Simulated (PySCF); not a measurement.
**MgCl (SMILES [Mg][Cl]): UPBE/STO-3G**

What is the energy change on altering one bond length of MgCl at UPBE/STO-3G? Input form: a Python script.

Program for the calculation: PySCF 2.14.0.

10 further runs of the same task are left out: 10 set aside as unsound or not needed.

## 1. The structure to begin with

The species is MgCl (2 atoms), meant as a doublet with charge 0. As SMILES, `[Mg][Cl]`. The coordinates come from a PBE0-D4/def2-TZVP relaxation.

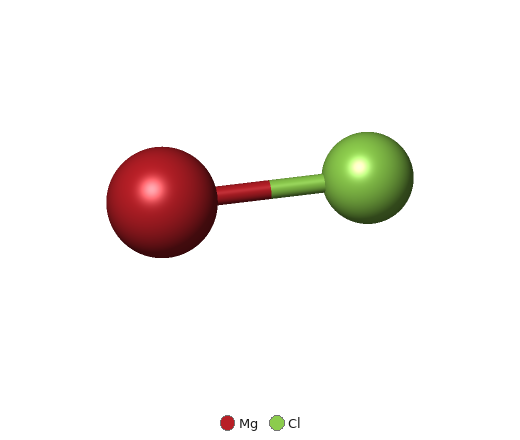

The structure, seen from a chosen angle (magnesium red, chlorine green).

## 2. The energy at UPBE/STO-3G

File input.py:

```python
from pyscf import gto, dft

system = gto.Mole()
system.atom = '''
Mg     1.805255    -0.690317     0.898187
Cl    -1.749697     0.576744    -0.890439
'''
system.basis = 'sto-3g'
system.unit = 'bohr'
system.verbose = 3
system.spin = 1
system.max_memory = 1860
system.build()

myscf = dft.UKS(system, xc='pbe')
myscf.conv_tol = 1e-10
myscf.grids.level = 5
myscf.kernel()
if not myscf.converged:
    myscf = myscf.newton().run(myscf.mo_coeff, myscf.mo_occ)

e_final = myscf.e_tot
print('E(%s) = %.9f' % ('PBE', e_final))
```

The run is started by

```
$ OMP_NUM_THREADS=1 python input.py
```

Output:

```text
WARN: HOMO -0.0728573681701794 >= LUMO -0.0728573681701788

converged SCF energy = -652.429933372162  <S^2> = 0.75046378  2S+1 = 2.0004637
E(PBE) = -652.429933372
```

Run time: 1.7 s. Hardware: 1 thread of Arm Neoverse V2, shared host; peak memory 0.17 GiB.

## 3. The distorted shape, same level

File run.py:

```python
from pyscf import gto, dft

system = gto.M(
    atom='''
Mg     2.516299    -0.943748     1.255938
Cl    -1.749697     0.576744    -0.890439
''',
    unit='bohr',
    basis='sto-3g',
    verbose=4,
    max_memory=1860,
    spin=1,
)

mf = dft.UKS(system)
mf.xc = 'pbe'
mf.conv_tol = 1e-10
mf.grids.level = 5
mf.kernel()
if not mf.converged:
    mf = mf.newton().run(mf.mo_coeff, mf.mo_occ)

etot = mf.e_tot
print('E(%s) = %.9f' % ('PBE', etot))
```

The run is started by

```
$ OMP_NUM_THREADS=1 python run.py
```

Output:

```text
PySCF version 2.14.0

[INPUT] num. atoms = 2
[INPUT] num. electrons = 29
[INPUT] charge = 0
[INPUT] spin (= nelec alpha-beta = 2S) = 1
[INPUT] symmetry False subgroup None
[INPUT] Mole.unit = bohr
[INPUT] Symbol           X                Y                Z      unit          X                Y                Z       unit  Magmom
[INPUT]  1 Mg     1.331568086661  -0.499409934451   0.664613767928 AA    2.516299000000  -0.943748000000   1.255938000000 Bohr   0.0
[INPUT]  2 Cl    -0.925899778415   0.305199781335  -0.471200026514 AA   -1.749697000000   0.576744000000  -0.890439000000 Bohr   0.0

nuclear repulsion = 40.7044145077659
number of shells = 10
number of NR pGTOs = 54
number of NR cGTOs = 18
basis = sto-3g
ecp = {}

******** <class 'pyscf.dft.uks.UKS'> ********
method = UKS
initial guess = minao
damping factor = 0
level_shift factor = 0
DIIS = <class 'pyscf.scf.diis.CDIIS'>
diis_start_cycle = 1
diis_space = 8
diis_damp = 0
SCF conv_tol = 1e-10
SCF conv_tol_grad = None
SCF max_cycles = 50
direct_scf = True
direct_scf_tol = 1e-13
number electrons alpha = 15  beta = 14
XC library pyscf.dft.libxc version 7.0.0
    S. Lehtola, C. Steigemann, M. J.T. Oliveira, and M. A.L. Marques.,  SoftwareX 7, 1–5 (2018)
XC functionals = pbe
    J. P. Perdew, K. Burke, and M. Ernzerhof.,  Phys. Rev. Lett. 77, 3865 (1996)
    J. P. Perdew, K. Burke, and M. Ernzerhof.,  Phys. Rev. Lett. 78, 1396 (1997)
    J. P. Perdew, K. Burke, and M. Ernzerhof.,  Phys. Rev. Lett. 77, 3865 (1996)
    J. P. Perdew, K. Burke, and M. Ernzerhof.,  Phys. Rev. Lett. 78, 1396 (1997)
radial grids:
    Treutler-Ahlrichs [JCP 102, 346 (1995); DOI:10.1063/1.469408] (M4) radial grids

becke partition: Becke, JCP 88, 2547 (1988); DOI:10.1063/1.454033
pruning grids: <function nwchem_prune>
grids dens level: 5
symmetrized grids: False
atomic radii adjust function: <function treutler_atomic_radii_adjust>
small_rho_cutoff = 0
Set gradient conv threshold to 1e-05
tot grids = 84696
init E= -651.87419941938
[... the frontier-level lines of each cycle are left out ...]


cycle= 1 E= -652.333992910855  delta_E= -0.46  |g|= 0.218  |ddm|= 1.34



cycle= 2 E= -651.933039698877  delta_E= 0.401  |g|= 0.552  |ddm|=  2.1
cycle= 3 E= -652.393583153205  delta_E= -0.461  |g|= 0.0383  |ddm|= 1.94
cycle= 4 E= -652.395375753551  delta_E= -0.00179  |g|= 0.0257  |ddm|= 0.269
cycle= 5 E= -652.39669803681  delta_E= -0.00132  |g|= 0.00226  |ddm|= 0.113
cycle= 6 E= -652.396705256857  delta_E= -7.22e-06  |g|= 0.000451  |ddm|= 0.00654
cycle= 7 E= -652.396705712991  delta_E= -4.56e-07  |g|= 2.75e-05  |ddm|= 0.00222
cycle= 8 E= -652.396705714057  delta_E= -1.07e-09  |g|= 1.26e-05  |ddm|= 0.000131
cycle= 9 E= -652.396705714331  delta_E= -2.74e-10  |g|= 1.21e-06  |ddm|= 4.25e-05
cycle= 10 E= -652.396705714334  delta_E= -2.73e-12  |g|= 2.85e-08  |ddm|= 4.95e-06
Extra cycle  E= -652.396705714335  delta_E= -9.09e-13  |g|= 4.61e-08  |ddm|= 2.85e-07
converged SCF energy = -652.396705714335  <S^2> = 0.750562  2S+1 = 2.0005619
E(PBE) = -652.396705714
```

Wall time 2 s (1 thread of Arm Neoverse V2, shared host); peak memory 0.18 GiB.

## 4. What came out

At UPBE/STO-3G:

| quantity | value |
| --- | --- |
| first shape: total energy | -652.42993 Eh |
| first shape: dipole moment | 5.75 D |
| first shape: HOMO energy (highest over α and β) | 0.11 eV |
| first shape: LUMO energy (lowest over α and β) | 1.75 eV |
| first shape: ⟨S²⟩ | 0.750 |
| distorted shape: total energy | -652.39671 Eh |
| distorted shape: dipole moment | 7.55 D |
| distorted shape: HOMO energy (highest over α and β) | -0.75 eV |
| distorted shape: LUMO energy (lowest over α and β) | 0.54 eV |
| distorted shape: ⟨S²⟩ | 0.751 |
| energy change with the Mg1–Cl2 bond stretched from 2.210 to 2.652 Å | 0.904 eV |

In words: With the Mg1–Cl2 bond stretched from 2.210 to 2.652 Å the energy rises by 0.90 eV (20.9 kcal/mol). The first shape isn't relaxed at this level, so the change isn't measured from a minimum. The minimal basis adds a large error of its own.
